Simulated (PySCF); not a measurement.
# CH2FNOSi (SMILES O=C=N[SiH2]F) at r2SCAN/pcseg-0

What is the vertical ionisation energy of CH2FNOSi at r2SCAN/pcseg-0? 

Program for the calculation: PySCF 2.14.0.

## (1) The structure to begin with

The species is CH2FNOSi (7 atoms), meant as a singlet with charge 0. SMILES: `O=C=N[SiH2]F`. The shape is that of a PBE0-D4/def2-TZVP optimisation. This is one conformer, not always the lowest.

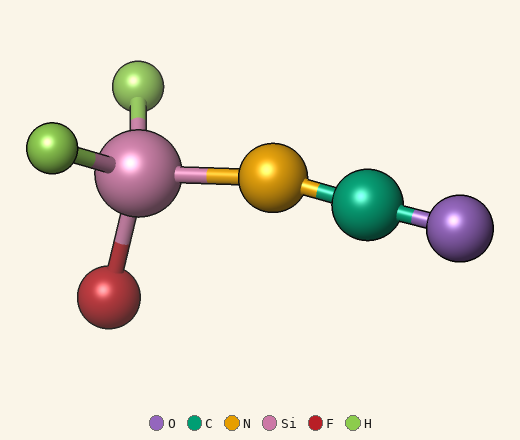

Viewed from a chosen angle; oxygen purple, carbon teal, nitrogen amber, silicon pink, fluorine red, hydrogen green.

## (2) A single-point energy at r2SCAN/pcseg-0

The input, calc.py:

```python
from pyscf import gto, dft

mol = gto.M(
    atom='''
O     -1.084325    -5.495324    -1.043129
C     -0.579957    -3.433443    -0.483959
N     -0.035905    -1.334525     0.143808
Si     0.400811     1.829822     0.356969
F     -0.794063     3.157732    -2.061691
H     -0.926533     2.778464     2.616893
H      3.135623     2.368961     0.384937
''',
    unit='bohr',
    max_memory=1860,
    basis='pcseg-0',
    verbose=4,
    charge=0,
)

myscf = dft.RKS(mol, xc='r2scan')
myscf.grids.level = 4
myscf.conv_tol = 1e-10
myscf.kernel()
if not myscf.converged:
    myscf = myscf.newton().run(myscf.mo_coeff, myscf.mo_occ)

energy = myscf.e_tot
print('E(%s) = %.9f' % ('R2SCAN', energy))
```

The run is started by

```console
$ OMP_NUM_THREADS=1 python calc.py
```

The program printed:

```text
PySCF version 2.14.0

[INPUT] num. atoms = 7
[INPUT] num. electrons = 46
[INPUT] charge = 0
[INPUT] spin (= nelec alpha-beta = 2S) = 0
[INPUT] symmetry False subgroup None
[INPUT] Mole.unit = bohr
[INPUT] Symbol           X                Y                Z      unit          X                Y                Z       unit  Magmom
[INPUT]  1 O     -0.573800079231  -2.908000227422  -0.552000094850 AA   -1.084325000000  -5.495324000000  -1.043129000000 Bohr   0.0
[INPUT]  2 C     -0.306900027714  -1.816899790593  -0.256100073820 AA   -0.579957000000  -3.433443000000  -0.483959000000 Bohr   0.0
[INPUT]  3 N     -0.019000107758  -0.706200217403   0.076099916348 AA   -0.035905000000  -1.334525000000   0.143808000000 Bohr   0.0
[INPUT]  4 Si     0.212100047086   0.968300102440   0.188899859805 AA    0.400811000000   1.829822000000   0.356969000000 Bohr   0.0
[INPUT]  5 F     -0.420200043635   1.670999812593  -1.090999893159 AA   -0.794063000000   3.157732000000  -2.061691000000 Bohr   0.0
[INPUT]  6 H     -0.490300148765   1.470299830162   1.384800139016 AA   -0.926533000000   2.778464000000   2.616893000000 Bohr   0.0
[INPUT]  7 H      1.659300233637   1.253600174758   0.203699888040 AA    3.135623000000   2.368961000000   0.384937000000 Bohr   0.0

nuclear repulsion = 204.922897527352
number of shells = 12
number of NR pGTOs = 93
number of NR cGTOs = 53
basis = pcseg-0
ecp = {}

******** <class 'pyscf.dft.rks.RKS'> ********
method = RKS
initial guess = minao
damping factor = 0
level_shift factor = 0
DIIS = <class 'pyscf.scf.diis.CDIIS'>
diis_start_cycle = 1
diis_space = 8
diis_damp = 0
SCF conv_tol = 1e-10
SCF conv_tol_grad = None
SCF max_cycles = 50
direct_scf = True
direct_scf_tol = 1e-13
XC library pyscf.dft.libxc version 7.0.0
    S. Lehtola, C. Steigemann, M. J.T. Oliveira, and M. A.L. Marques.,  SoftwareX 7, 1–5 (2018)
XC functionals = r2scan
    J. W. Furness, A. D. Kaplan, J. Ning, J. P. Perdew, and J. Sun.,  J. Phys. Chem. Lett. 11, 8208-8215 (2020)
    J. W. Furness, A. D. Kaplan, J. Ning, J. P. Perdew, and J. Sun.,  J. Phys. Chem. Lett. 11, 9248-9248 (2020)
    J. W. Furness, A. D. Kaplan, J. Ning, J. P. Perdew, and J. Sun.,  J. Phys. Chem. Lett. 11, 8208-8215 (2020)
    J. W. Furness, A. D. Kaplan, J. Ning, J. P. Perdew, and J. Sun.,  J. Phys. Chem. Lett. 11, 9248-9248 (2020)
radial grids:
    Treutler-Ahlrichs [JCP 102, 346 (1995); DOI:10.1063/1.469408] (M4) radial grids

becke partition: Becke, JCP 88, 2547 (1988); DOI:10.1063/1.454033
pruning grids: <function nwchem_prune>
grids dens level: 4
symmetrized grids: False
atomic radii adjust function: <function treutler_atomic_radii_adjust>
small_rho_cutoff = 0
Set gradient conv threshold to 1e-05
Initial guess from minao.
tot grids = 173920
init E= -558.049336467398
  HOMO = -0.328546428549117  LUMO = -0.0398370463184103  gap/eV = 7.85618
cycle= 1 E= -557.280419581306  delta_E= 0.769  |g|= 0.804  |ddm|= 3.08
  HOMO = -0.241333221161093  LUMO = -0.0158990385215008  gap/eV = 6.13438
cycle= 2 E= -556.755393671002  delta_E= 0.525  |g|= 1.86  |ddm|= 2.09
  HOMO = -0.277512586270388  LUMO = -0.0231578456660984  gap/eV = 6.92135
cycle= 3 E= -557.346397617683  delta_E= -0.591  |g|= 0.52  |ddm|=  1.6
  HOMO = -0.291496996982463  LUMO = -0.0231002259967688  gap/eV = 7.30345
cycle= 4 E= -557.403660991317  delta_E= -0.0573  |g|= 0.0822  |ddm|= 0.454
  HOMO = -0.291699485833449  LUMO = -0.0242837673198046  gap/eV = 7.27675
cycle= 5 E= -557.405059876589  delta_E= -0.0014  |g|= 0.027  |ddm|= 0.0938
  HOMO = -0.291804439081247  LUMO = -0.0236789530337065  gap/eV = 7.29607
cycle= 6 E= -557.405204246799  delta_E= -0.000144  |g|= 0.00981  |ddm|= 0.0285
  HOMO = -0.291347309553259  LUMO = -0.0236751824698054  gap/eV = 7.28373
cycle= 7 E= -557.405221143931  delta_E= -1.69e-05  |g|= 0.00243  |ddm|= 0.0095
  HOMO = -0.291440357839656  LUMO = -0.0237051270425832  gap/eV = 7.28545
cycle= 8 E= -557.405222648036  delta_E= -1.5e-06  |g|= 0.000289  |ddm|= 0.0029
  HOMO = -0.291405861460467  LUMO = -0.0236673294862491  gap/eV = 7.28554
cycle= 9 E= -557.405222671122  delta_E= -2.31e-08  |g|= 0.000101  |ddm|= 0.000433
  HOMO = -0.291413762193454  LUMO = -0.0236746198590376  gap/eV = 7.28555
cycle= 10 E= -557.405222673771  delta_E= -2.65e-09  |g|= 3.25e-06  |ddm|= 0.000105
  HOMO = -0.291413521824658  LUMO = -0.0236744368728412  gap/eV = 7.28555
cycle= 11 E= -557.405222673773  delta_E= -2.39e-12  |g|= 4.57e-07  |ddm|= 4.69e-06
  HOMO = -0.291413551937588  LUMO = -0.0236744327725056  gap/eV = 7.28555
Extra cycle  E= -557.405222673772  delta_E= 1.02e-12  |g|= 7.81e-07  |ddm|= 1.7e-06
converged SCF energy = -557.405222673772
E(R2SCAN) = -557.405222674
```

Wall time 13 s (1 thread of Arm Neoverse V2, shared host); peak memory 0.3 GiB.

## (3) The doublet cation at the same level

The input, job.py:

```python
from pyscf import gto, dft

system = gto.M(
    atom='''
O     -0.573800    -2.908000    -0.552000
C     -0.306900    -1.816900    -0.256100
N     -0.019000    -0.706200     0.076100
Si     0.212100     0.968300     0.188900
F     -0.420200     1.671000    -1.091000
H     -0.490300     1.470300     1.384800
H      1.659300     1.253600     0.203700
''',
    verbose=3,
    charge=1,
    max_memory=1860,
    spin=1,
    basis='pcseg-0',
)

calc0 = dft.UKS(system, xc='r2scan')
calc0.grids.level = 4
calc0.conv_tol = 1e-10
calc0.kernel()
if not calc0.converged:
    calc0 = calc0.newton().run(calc0.mo_coeff, calc0.mo_occ)

e_final = calc0.e_tot
print('Final energy', e_final)
```

The run is started by

```console
$ OMP_NUM_THREADS=1 python job.py
```

The program printed:

```text
WARN: HOMO -0.328546390013497 >= LUMO -0.328546390013498

converged SCF energy = -556.997614670684  <S^2> = 0.7608179  2S+1 = 2.0107888
Final energy -556.997614670684
```

Wall time 29 s (1 thread of Arm Neoverse V2, shared host); peak memory 0.35 GiB.

## (4) Results

Level: r2SCAN/pcseg-0.

```
                                          quantity          value
                    singlet CH2FNOSi: total energy  -557.40522 Eh
                   singlet CH2FNOSi: dipole moment         2.02 D
                     singlet CH2FNOSi: HOMO energy       -7.93 eV
                     singlet CH2FNOSi: LUMO energy       -0.64 eV
                   singlet CH2FNOSi: HOMO–LUMO gap        7.29 eV
                      doublet cation: total energy  -556.99761 Eh
doublet cation: HOMO energy (highest over α and β)      -15.19 eV
 doublet cation: LUMO energy (lowest over α and β)      -14.14 eV
                              doublet cation: ⟨S²⟩          0.761
vertical ionisation energy (to the doublet cation)      11.092 eV
```

The vertical ionisation energy comes to 11.09 eV (1070 kJ/mol). The negative HOMO energy of the first species, 7.93 eV, lies 3.16 eV below that difference.
